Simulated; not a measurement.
# Li3As (P6_3/mmc): the host for defect calculations

Before any defect goes in: Li3As (P6_3/mmc) at rest, and how it screens a charge.

Calculated with an electronic-structure code; plane-wave PAW DFT, PBEsol; relaxation of the host's cell and atoms, in the first sound run; inputs show where later runs differ.

### Step 1. Set-up

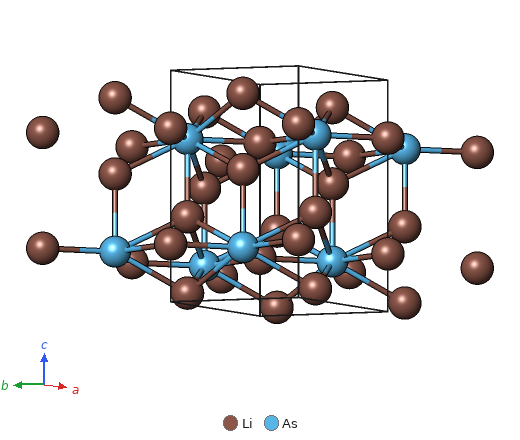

The starting structure, seen from a free direction (lithium brown, arsenic blue). 2×2×1 cells are drawn. Bonds to atoms that aren't drawn are left out. Some periodic images of atoms are drawn too.

### Step 2. Host cell relaxation

Cell and atoms are relaxed together, until forces and stress fall under their thresholds.

Contents of cell/input.yaml:

```yaml
crystal:
  lattice:
    - [4.3414715, 0.0, 0.0]
    - [-2.1707357, 3.7598246, 0.0]
    - [0.0, 0.0, 7.745609]
  atoms:
    - { symbol: Li, position: [0.0, 0.0, 0.25] }
    - { symbol: Li, position: [0.0, 0.0, 0.75] }
    - { symbol: Li, position: [0.33333333, 0.66666667, 0.585215] }
    - { symbol: Li, position: [0.66666667, 0.33333333, 0.085215] }
    - { symbol: Li, position: [0.66666667, 0.33333333, 0.414785] }
    - { symbol: Li, position: [0.33333333, 0.66666667, 0.914785] }
    - { symbol: As, position: [0.33333333, 0.66666667, 0.25] }
    - { symbol: As, position: [0.66666667, 0.33333333, 0.75] }
basis:
  ecutwfc: 420
  xc_grid: 2
hamiltonian:
  xc: pbesol
kpoints:
  mp_grid: { grid: [7, 7, 4] }
scf:
  occupations: { method: fixed }
  max_iter: 100
relax:
  f_tol: 0.005
  max_steps: 60
  cell: {}
output:
  forces: true
  stress: true
checkpoint:
  write: "../cell.run"
  compress: false
  write_wavefunctions: false
  write_every: 100000
```

Command:

```sh
$ dft run input.yaml --threads 4 --pin off --max-ram 6594MiB --backend cpu --events-out ev --progress --plain --runs-dir out
```

Numbers of over 12 decimals in the logs are rounded to 6 here.

The program printed:

```text
[... repeated set-up lines and file paths are left out, and long positions are rounded to six places ...]
Engine: dft, aarch64-unknown-linux-gnu
Pseudopotentials: kind: paw
Pseudopotential: Li, paw, valence charge 3, recommended cutoff 420 eV (normal), Li.paw
Pseudopotential: As, paw, valence charge 15, recommended cutoff 420 eV (normal), As.paw
Functional definition: PBEsol
  exchange = pbesol_x
  correlation = pbesol_c
Crystal: 8 atoms, lattice volume = 126.433 Å³
Basis set: ecut = 420 eV, 2443 PW (Γ), exchange–correlation on 60×60×108 points (8 copies of the dense FFT grid, shifted against one another)
Bands: 32, of which v1, the nominal top of the filled ones, is band 24 counted from 1 (23 counted from 0)
Symmetry: 24 space group operations
Space group: P63/mmc (ITA 194), of the structure as read, at distance tolerance 5.0e-5 Å
k-points: 24 of 196
Non-local potential: Li, projectors of the file, l = 0: 3, l = 1: 2, l = 2: 1
Non-local potential: As, projectors of the file, l = 0: 2, l = 1: 2, l = 2: 3, l = 3: 1
PAW form: soft (Blöchl's): semilocal exchange-correlation on the pseudo side does not see the compensation charge
PAW frozen core: As, regenerated for the run's functional, and the local potential with it (the file was generated under x = pbe(κ = 0.804, μ = 0.219515), c = pbe(β = 0.066725))
PAW one-centre angular grid: Li, 110 points (default); XC on 64 Gauss nodes
PAW one-centre angular grid: As, 590 points (default); XC on 64 Gauss nodes
Initial density: superposition of atomic densities (neutral atoms: chi_scale 0, normalization atom), corrected by the library's trained network
Initial wavefunctions: pseudopotential atomic-orbital guess
Functional: x = pbesol(κ = 0.804, μ = 0.123457), c = pbesol(β = 0.046)
SCF iter   1: F=—  HF=-10849.747906 eV  |F-HF|=—  |Δ(HF+E_count)|=         —  Δρ=2.23e-3  dr2=6.20e-3  ethr=1.77e-3  ⟨swp⟩=4.6  Hψ=2712  notcnv=0  defer=123
preconditioner: auto → Resta (q_TF=auto, 2.322 Å⁻¹)  ε∞=3.6  [insulator: Δε(μ)=0.748 eV  Ē_g=8.179 eV  n_scr=22 (ndim 8)  ℏωp=13.2 eV  f_vac=0.000  ε∞_Penn≈3.6]
SCF iter   2: F=—  HF=-10849.742466 eV  |F-HF|=—  |Δ(HF+E_count)|=   5.44e-3  Δρ=1.19e-3  dr2=2.33e-3  ethr=1.29e-5  ⟨swp⟩=2.0  Hψ=1577  notcnv=0  defer=144
SCF iter   3: F=—  HF=-10849.741630 eV  |F-HF|=—  |Δ(HF+E_count)|=   8.36e-4  Δρ=3.08e-4  dr2=9.75e-5  ethr=4.86e-6  ⟨swp⟩=2.0  Hψ=1332  notcnv=0  defer=120
automatic band count: iteration 3 solves 31 bands in place of 32: the levels show a gap, and the empty bands left out lie too high to hold charge; the band table lists the bands solved (type scf.n_extra_bands for more)
SCF iter   4: F=—  HF=-10849.741644 eV  |F-HF|=—  |Δ(HF+E_count)|=   1.42e-5  Δρ=1.18e-4  dr2=2.05e-5  ethr=2.03e-7  ⟨swp⟩=1.0  Hψ=708  notcnv=0  defer=38
SCF iter   5: F=—  HF=-10849.741648 eV  |F-HF|=—  |Δ(HF+E_count)|=   4.50e-6  Δρ=2.82e-5  dr2=1.52e-6  ethr=4.27e-8  ⟨swp⟩=2.7  Hψ=1153  notcnv=0  defer=38
SCF iter   6: F=—  HF=-10849.741648 eV  |F-HF|=—  |Δ(HF+E_count)|=   5.12e-7  Δρ=1.15e-5  dr2=1.41e-7  ethr=3.16e-9  ⟨swp⟩=2.0  Hψ=1140  notcnv=0  defer=38
SCF iter   7: F=-10849.741648 eV  HF=-10849.741648 eV  |F-HF|=6.76e-9  |Δ(HF+E_count)|=   5.92e-8  Δρ=2.50e-6  dr2=1.46e-8  ethr=2.08e-10  ⟨swp⟩=3.9  Hψ=2044  notcnv=0
SCF 1 converged in 7 iterations: F = -10849.741648 eV  dr2 = 1.46e-8
  greatest PAW one-centre occupation: 1.000 electrons in one spin orbital (limit 2), on the Li atom at site 1 (counted from 0), in its partial waves of l = 0
relax step   1: F+E_penalty+E_count = -10849.74164798 eV  Δ(F+E_penalty+E_count) = +0.000e0 eV  max|allowed force component| = 2.353e-2 eV/Å  Δτ_max = 0.0000 Å  P = -0.301 GPa  Ω = 126.433 Å³  (7 SCF iters, dr2 threshold 1.00e-7 eV, accepted)
[... the SCF cycles and remarks between the steps are left out from here to the last step ...]
relax step   2: F+E_penalty+E_count = -10849.74272324 eV  Δ(F+E_penalty+E_count) = -1.075e-3 eV  max|allowed force component| = 1.804e-2 eV/Å  Δτ_max = 0.0075 Å  P = +0.012 GPa  Ω = 125.401 Å³  energy of the carried Pulay correction = +6.643e-5 eV  (4 SCF iters, dr2 threshold 3.00e-7 eV, accepted)
relax step   3: F+E_penalty+E_count = -10849.74290017 eV  Δ(F+E_penalty+E_count) = -1.769e-4 eV  max|allowed force component| = 1.787e-3 eV/Å  Δτ_max = 0.0031 Å  P = -0.010 GPa  Ω = 125.443 Å³  energy of the carried Pulay correction = +6.369e-5 eV  (4 SCF iters, dr2 threshold 2.23e-8 eV, accepted)
Initial wavefunctions: pseudopotential atomic-orbital guess (no wavefunctions were taken with the density)
iter 1 solved again at ethr=7.17e-7 eV; its pass at ethr=3.10e-3 eV (dr2=3.44e-4 eV) is discarded
SCF iter   1: F=—  HF=-10849.742841 eV  |F-HF|=—  |Δ(HF+E_count)|=         —  Δρ=4.51e-6  dr2=1.53e-8  ethr=7.17e-7  ⟨swp⟩=2.0  Hψ=3829  notcnv=0  defer=140
eigensolver tolerance schedule: the retry pair's looser diagonalisation over-reported the residual by 22472.77 of it (diagonalisation noise at an unbounded share of the residual, at the tolerance the schedule requests for it); [...]
SCF iter   2: F=—  HF=-10849.742841 eV  |F-HF|=—  |Δ(HF+E_count)|=   2.59e-7  Δρ=2.31e-6  dr2=4.74e-9  ethr=3.19e-11  ⟨swp⟩=2.0  Hψ=1285  notcnv=0  defer=92
SCF iter   3: F=—  HF=-10849.742841 eV  |F-HF|=—  |Δ(HF+E_count)|=   1.27e-9  Δρ=6.54e-7  dr2=5.01e-10  ethr=9.87e-12  ⟨swp⟩=2.3  Hψ=1218  notcnv=0  defer=92
SCF iter   4: F=—  HF=-10849.742841 eV  |F-HF|=—  |Δ(HF+E_count)|=  5.46e-12  Δρ=2.85e-7  dr2=9.14e-11  ethr=1.04e-12  ⟨swp⟩=2.0  Hψ=841  notcnv=0  defer=92
SCF iter   5: F=-10849.742841 eV  HF=-10849.742841 eV  |F-HF|=3.64e-12  |Δ(HF+E_count)|=  3.64e-11  Δρ=6.44e-8  dr2=5.31e-12  ethr=1.00e-12  ⟨swp⟩=3.4  Hψ=2034  notcnv=0
SCF 4 converged in 5 iterations: F = -10849.742841 eV  dr2 = 5.31e-12
relax step   4: F+E_penalty+E_count = -10849.74284104 eV  Δ(F+E_penalty+E_count) = +5.914e-5 eV  max|allowed force component| = 1.775e-3 eV/Å  Δτ_max = 0.0000 Å  P = -0.010 GPa  Ω = 125.443 Å³  stress off target by 1.54e-2 GPa  SCF on the basis re-selected at this cell (its energy is not comparable with the rows above)  (5 SCF iters)
basis re-selected at this cell: Δ(F+E_penalty+E_count) = +5.914e-5 eV, ΔP = -0.000 GPa vs the last step (what re-selecting the basis moved, of the pressure what is left beyond the Pulay correction that the steps carried, after the strain that the cell walked [...]
SCF converged after 5 iterations
Free energy (F): -10849.742841 eV
Harris-Foulkes:  -10849.742841 eV  (|F-HF|=3.64e-12)
Internal energy: -10849.742841 eV  (E = F + TS)
E sigma→0 (E₀):  -10849.742841 eV
Fermi energy:    4.437429 eV
--- Per-component energies (eV) ---
  E_band       = -1067.042771
  E_kinetic    = 341.991972
  E_local      = -4984.001553  (includes V_loc(G=0)·N_el)
  E_nonlocal   = -1534.548699
  E_hartree    = 2481.925736
  E_xc         = -223.027551
  E_vxc        = -243.884199  (∫ρ·V_xc dr)
  E_paw        = -3705.103529  (= ΣΔE_a)
  E_vpaw       = 389.548250  (= ΣTr[D̂ρ^β])
  E_aug_tail   = 0.000113  (compensation charges beyond the density's cutoff)
  E_ewald      = -3228.912187
  E_core_change = 1.932857  (= ΣΔE_core)
  E_smearing   = -0.000000  (= −TS)
  E_closure    = -0.000000  (closes the sum)
  Σ components = -10849.742841   (vs F -10849.742841, Δ=0.00e0)
--- Forces (eV/Å), atoms counted from 1 ---
  atom   1  Li     0.00000000     0.00000000    -0.00000000
  atom   2  Li    -0.00000000    -0.00000000     0.00000000
  atom   3  Li    -0.00000000     0.00000000     0.00177506
  atom   4  Li     0.00000000    -0.00000000     0.00177506
  atom   5  Li     0.00000000    -0.00000000    -0.00177506
  atom   6  Li     0.00000000     0.00000000    -0.00177506
  atom   7  As     0.00000000     0.00000000     0.00000000
  atom   8  As    -0.00000000    -0.00000000    -0.00000000
  max |Σ_I F_I| component: 4.63e-17 eV/Å
--- Stress (GPa, compression-positive) ---
       -0.007435       0.000000      -0.000000
        0.000000      -0.007435       0.000000
       -0.000000       0.000000      -0.015354
  P = ⅓ Tr σ = -0.0101 GPa (-0.101 kbar)
--- Relaxed structure (3 steps of the walk, 3 accepted, 1 SCFs on fresh bases) ---
  F+E_penalty+E_count = -10849.74284104 eV   max|allowed force component| = 1.775e-3 eV/Å   (the final SCF, on the basis selected at the relaxed cell)
  cell:  # Å, volume = 125.4430 Å³
    - [4.329033, -2.8784803840479244e-8, 0.0]
    - [-2.164516, 3.749052, 0.0]
    - [0.0, 0.0, 7.729191]
  atoms:
    - { symbol: Li, position: [0, 0, 0.25] }
    - { symbol: Li, position: [0, 0, 0.75] }
    - { symbol: Li, position: [0.333333, 0.666667, 0.584635] }
    - { symbol: Li, position: [0.666667, 0.333333, 0.084635] }
    - { symbol: Li, position: [0.666667, 0.333333, 0.415365] }
    - { symbol: Li, position: [0.333333, 0.666667, 0.915365] }
    - { symbol: As, position: [0.333333, 0.666667, 0.25] }
    - { symbol: As, position: [0.666667, 0.333333, 0.75] }
```

Elapsed: 5 s, on 4 threads of Arm Neoverse V1, shared host; peak memory 0.48 GiB; 18 s of CPU time.

Step by step:

```tsv
step	energy less that of the first step (eV)	largest force component (eV/Å)	pressure (GPa)	volume (Å³)
1	0.0000	0.0235	-0.30	126.43
2	-0.0011	0.0180	0.01	125.40
3	-0.0013	0.0018	-0.01	125.44
4*	-0.0012	0.0018	-0.01	125.44
```

Relaxation steps marked * repeat the geometry before them on a plane-wave basis chosen anew for their cell, so energy and pressure can jump there.

The run keeps the 24 symmetry operations that it works with, so distortions that break them were not tested.

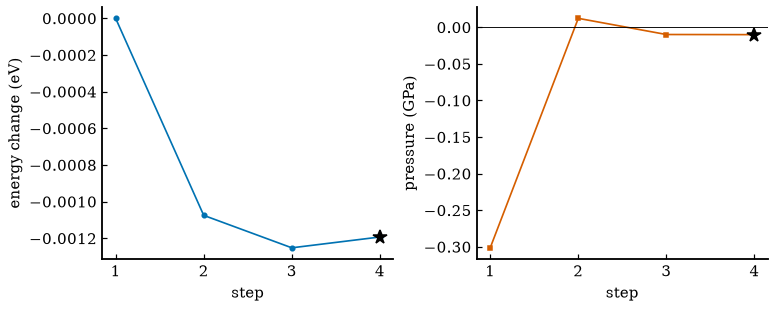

Energy and pressure along the relaxation. Stars mark steps on a basis chosen anew.

```tsv
conventional cell, symmetrised	before	after	change
a (Å)	4.341	4.329	-0.3 %
b (Å)	4.341	4.329	-0.3 %
c (Å)	7.746	7.729	-0.2 %
volume (Å³/atom)	15.80	15.68	-0.8 %
```

Numbers from this step:

- pressure: -0.01007 GPa

The cell shrank by 0.8 % in volume.

### Step 3. Dielectric tensors of the host

The response to a uniform electric field gives the electronic dielectric tensor.

This step: plane-wave PAW DFPT, PBEsol; dielectric tensors, Born charges and zone-centre modes of the host.

Contents of eps/input.yaml:

```yaml
crystal:
  lattice:
    - [4.3290325461, -2.88e-08, 0.0]
    - [-2.1645162481, 3.7490521731, 0.0]
    - [0.0, 0.0, 7.7291909424]
  atoms:
    - { symbol: Li, position: [0.0, 0.0, 0.25] }
    - { symbol: Li, position: [0.0, 0.0, 0.75] }
    - { symbol: Li, position: [0.3333333333, 0.6666666667, 0.5846347428] }
    - { symbol: Li, position: [0.6666666667, 0.3333333333, 0.0846347428] }
    - { symbol: Li, position: [0.6666666667, 0.3333333333, 0.4153652572] }
    - { symbol: Li, position: [0.3333333333, 0.6666666667, 0.9153652572] }
    - { symbol: As, position: [0.3333333333, 0.6666666667, 0.25] }
    - { symbol: As, position: [0.6666666667, 0.3333333333, 0.75] }
basis:
  ecutwfc: 420
hamiltonian:
  xc: pbesol
kpoints:
  mp_grid: { grid: [6, 6, 3] }
scf:
  occupations: { method: fixed }
  max_iter: 100
phonons:
  method: dfpt
  dielectric: true
  rigid_motions: translations
```

The program printed:

```text
[...]
Crystal: 8 atoms, lattice volume = 125.443 Å³
Basis set: ecut = 420 eV, 2443 PW (Γ), exchange–correlation on 60×60×108 points (8 copies of the dense FFT grid, shifted against one another)
Bands: 32, of which v1, the nominal top of the filled ones, is band 24 counted from 1 (23 counted from 0)
Symmetry: 24 space group operations
k-points: 34 of 108 (irreducible under 2 space group operations, time reversal used)
[...]
SCF iter   1: F=—  HF=-10849.745628 eV  |F-HF|=—  |Δ(HF+E_count)|=         —  Δρ=2.23e-3  dr2=6.00e-3  ethr=1.77e-3  ⟨swp⟩=4.5  Hψ=3909  notcnv=0  defer=168
[...]
SCF iter   9: F=-10849.739586 eV  HF=-10849.739586 eV  |F-HF|=1.82e-12  |Δ(HF+E_count)|=  1.09e-11  Δρ=4.76e-8  dr2=4.48e-12  ethr=1.00e-12  ⟨swp⟩=11.4  Hψ=6581  notcnv=0
SCF 1 converged in 9 iterations: F = -10849.739586 eV  dr2 = 4.48e-12
[...]
NSCF: frozen V_eff on 4 k-points
DFPT response loops at Γ: preconditioner auto → Resta (q_TF=auto, 2.325 Å⁻¹)  ε∞=10.5 (no band partly filled); β = 1.00, the filter's whole step (`scf.mixing.beta` (0.50) is not read by the response loops at its default; [...]
── the response to a field inside a basis, on 10×10×6 k-points: an SCF that follows is theirs, and a resumed run solves both again ──
Bands: 25, of which v1, the nominal top of the filled ones, is band 24 counted from 1 (23 counted from 0)
k-points: 90 of 600 (irreducible under 8 space group operations)
[...]
Eigensolver: Dense (90 Hₖ)
SCF iter   1: F=—  HF=-10849.727763 eV  |F-HF|=—  |Δ(HF+E_count)|=         —  Δρ=1.11e-4  dr2=1.96e-5  ethr=1.00e-1
[...]
SCF iter   4: F=-10849.727759 eV  HF=-10849.727759 eV  |F-HF|=1.78e-8  |Δ(HF+E_count)|=   5.49e-9  Δρ=6.05e-6  dr2=6.03e-8  ethr=2.19e-9
SCF 1 converged in 4 iterations: F = -10849.727759 eV  dr2 = 6.03e-8
[...]
WARN: field response: ε∞ stands inside a basis, on 10×10×6 points; [...]
SCF converged after 9 iterations
Free energy (F): -10849.739586 eV
[...]
Internal energy: -10849.739586 eV  (E = F + TS)
E sigma→0 (E₀):  -10849.739586 eV
Fermi energy:    4.438743 eV
[...]
--- Band table (eV; the first three rows and the last of 34) ---
[...]
[... further k-points left out ...]
--- Phonons (Γ-DFPT): 6 representative perturbations + reference, on 34 of 108 k-points (Σ response iterations 19) ---
  k mesh reduced under 2 symmetry operations, with k and −k counted as one. Each operation leaves every solved perturbation unchanged. A smaller set is not considered because the run solves the response to a homogeneous field
  ASR residual: 6.367e-5 → 0.000e0 eV/Å²; symmetrization residual: 4.789e-6 eV/Å²
  ASR residual per site (eV/Å²): 6.29e-6 6.29e-6 1.90e-5 1.90e-5 1.90e-5 1.90e-5 6.37e-5 6.37e-5
  Γ frequencies (cm⁻¹): 0.00 0.00 0.00 81.28 81.28 140.99 180.51 198.69 216.81 216.81 240.04 240.04 305.54 305.54 307.13 307.13 308.49 337.71 437.50 437.50 439.76 440.96 440.96 465.82
  ε∞ (high-frequency dielectric tensor):
        7.531388    -0.000000     0.000000
       -0.000000     7.531388     0.000000
        0.000000     0.000000     7.639648
  ε⁰ (static dielectric tensor: ions relaxed, cell fixed):
       12.050347    -0.000000     0.000000
       -0.000000    12.050347     0.000000
        0.000000     0.000000    12.199437
  ε⁰ − ε∞ (ionic part):
        4.518960    -0.000000     0.000000
       -0.000000     4.518960     0.000000
        0.000000     0.000000     4.559789
  softest optical mode at Γ: 81.28 cm⁻¹; the repairs (sum rule, projections) moved no ω² at Γ by more than (2.29 cm⁻¹)²
  Born effective charges Z* (e; rows j = field, columns β = displacement):
    site 0:
         0.98418   -0.00000    0.00000
        -0.00000    0.98418   -0.00000
         0.00000   -0.00000    0.41693
    site 1:
         0.98418   -0.00000    0.00000
        -0.00000    0.98418   -0.00000
         0.00000   -0.00000    0.41693
    site 2:
         0.76811   -0.00000   -0.00000
        -0.00000    0.76811    0.00000
        -0.00000    0.00000    1.01889
    site 3:
         0.76811   -0.00000   -0.00000
        -0.00000    0.76811    0.00000
        -0.00000   -0.00000    1.01889
    site 4:
         0.76811   -0.00000   -0.00000
        -0.00000    0.76811    0.00000
         0.00000    0.00000    1.01889
    site 5:
         0.76811   -0.00000    0.00000
        -0.00000    0.76811    0.00000
        -0.00000    0.00000    1.01889
    site 6:
        -2.52040    0.00000    0.00000
         0.00000   -2.52040   -0.00000
         0.00000   -0.00000   -2.45470
    site 7:
        -2.52040    0.00000    0.00000
         0.00000   -2.52040   -0.00000
         0.00000   -0.00000   -2.45470
  Z* charge neutrality: 2.840e-3 e pre-enforcement
  solved inside a basis spanned on kpoints, on 10×10×6 k-points, its susceptibility summed on 14×14×8: ε∞ is read to err by 2.6e-2, Z* by 1.8e-2 e (field_mesh: kpoints solves on kpoints); Z* is corrected for what the basis lacks
  optical modes at Γ without the LO–TO term, one row a degenerate level:
      ω (cm⁻¹)  modes    IR ((D/Å)²/amu)
         81.28      2             0.0000
        140.99      1             0.0000
        180.51      1             3.5672
        198.69      1             0.0000
        216.81      2             0.0000
        240.04      2            28.1463
        305.54      2             0.0000
        307.13      2             0.0000
        308.49      1            15.1037
        337.71      1             0.0000
        437.50      2             8.2486
        439.76      1             0.0000
        440.96      2             0.0000
        465.82      1             0.0000
  optical modes at Γ + LO–TO along q̂ = [1.0000, 0.0000, 0.0000]:
      ω (cm⁻¹)  modes    IR ((D/Å)²/amu)
         81.28      2             0.0000
        140.99      1             0.0000
        180.51      1             3.5672
        198.69      1             0.0000
        216.81      2             0.0000
        240.04      1            14.0731
        294.61      1            11.6022
        305.54      2             0.0000
        307.13      2             0.0000
        308.49      1            15.1037
        337.71      1             0.0000
        437.50      1             4.1243
        439.76      1             0.0000
        440.96      2             0.0000
        450.90      1             6.5952
        465.82      1             0.0000
  optical modes at Γ + LO–TO along q̂ = [0.0000, 1.0000, 0.0000]:
      ω (cm⁻¹)  modes    IR ((D/Å)²/amu)
         81.28      2             0.0000
        140.99      1             0.0000
        180.51      1             3.5672
        198.69      1             0.0000
        216.81      2             0.0000
        240.04      1            14.0731
        294.61      1            11.6022
        305.54      2             0.0000
        307.13      2             0.0000
        308.49      1            15.1037
        337.71      1             0.0000
        437.50      1             4.1243
        439.76      1             0.0000
        440.96      2             0.0000
        450.90      1             6.5952
        465.82      1             0.0000
  optical modes at Γ + LO–TO along q̂ = [0.0000, 0.0000, 1.0000]:
      ω (cm⁻¹)  modes    IR ((D/Å)²/amu)
         81.28      2             0.0000
        140.99      1             0.0000
        193.90      1             1.3778
        198.69      1             0.0000
        216.81      2             0.0000
        240.04      2            28.1463
        305.54      2             0.0000
        307.13      2             0.0000
        337.71      1             0.0000
        362.92      1            17.2932
        437.50      2             8.2486
        439.76      1             0.0000
        440.96      2             0.0000
        465.82      1             0.0000
```

Wall time 84 s (4 threads); peak memory 1.2 GiB.

Reading the cycles: dr2 is the Hartree energy of the density residual (eV), the measure of convergence; HF is the Harris–Foulkes estimate of the energy, which meets the free energy F at convergence.

Electronic dielectric tensor:

```
7.53 0.00 0.00
0.00 7.53 0.00
0.00 0.00 7.64
```

Static dielectric tensor:

```
12.05  0.00  0.00
 0.00 12.05  0.00
 0.00  0.00 12.20
```

The principal values of the electronic dielectric tensor are 7.53, 7.53 and 7.64. The principal values of the static dielectric tensor are 12.05, 12.05 and 12.20.

### Step 4. What came out

```json
{
  "primitive cell vectors, lengths": "4.329, 4.329, 7.729 Å",
  "electronic dielectric constant": "principal values (7.53, 7.53, 7.64)",
  "static dielectric constant": "principal values (12.05, 12.05, 12.20)",
  "gap on the k-mesh of the response run (PBEsol)": "0.55 eV"
}
```

**Reading.** The k-mesh can miss the band edges, so this gap is an upper bound at this level. All at zero temperature.

[Logs are printed without paths, hosts, clocks, repeated set-up lines and the standing remarks that a program may print on its own settings, such as how far it seeks lower states.]

[Hosts, paths, dates, database ids (printed as entryN), source tags and the programs' standing remarks are cut or masked in the printed files.]

[Runs of the host that timed out are not shown.]

[For some hosts the program warned that the k-mesh of the response run may be too coarse for force constants and the static dielectric constant; such warnings are not always shown.]
